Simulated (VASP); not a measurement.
# The crystal structure of Cu₃Pt

Cu₃Pt (space group Pm3̄m, No. 221), a = 3.687 Å. The picture shows the structure after relaxing cell and atoms with r²SCAN in VASP.

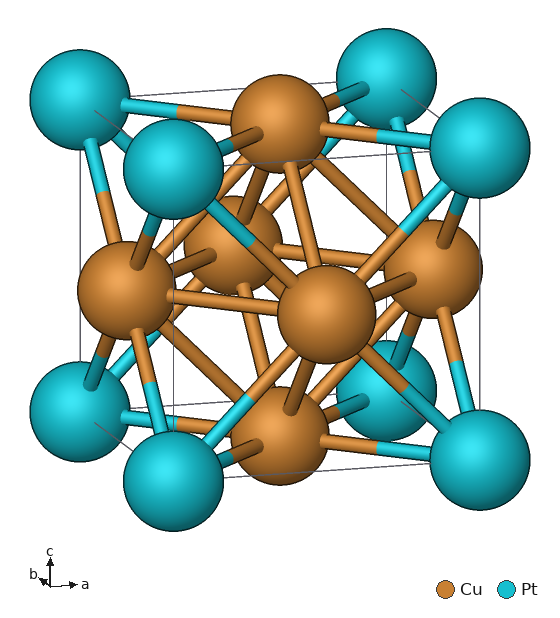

An atom on a face belongs half to this cell, one on an edge a quarter and one at a corner an eighth, since the neighbouring cells share it. That gives:

| element | place | drawn | share of each | atoms |
| --- | --- | --- | --- | --- |
| Cu | on a face | 6 | 1/2 | 3 |
| Pt | at a corner | 8 | 1/8 | 1 |

So the cell holds 3 Cu and 1 Pt, which is one formula unit of Cu₃Pt.

Its volume is 50.12 Å³ and the atoms in it weigh 385.72 u, so the density is 385.72 × 1.6605 / 50.12 = 12.78 g/cm³.

The run says nothing on whether this crystal structure is the stable one.

The run (VASP, cell relaxation, r2SCAN, Cu3Pt, 4 atoms, k-mesh 7×7×7, cutoff 400 eV) took 24 s on 4 MPI ranks of AMD EPYC 9R45 (Zen 5), shared host.
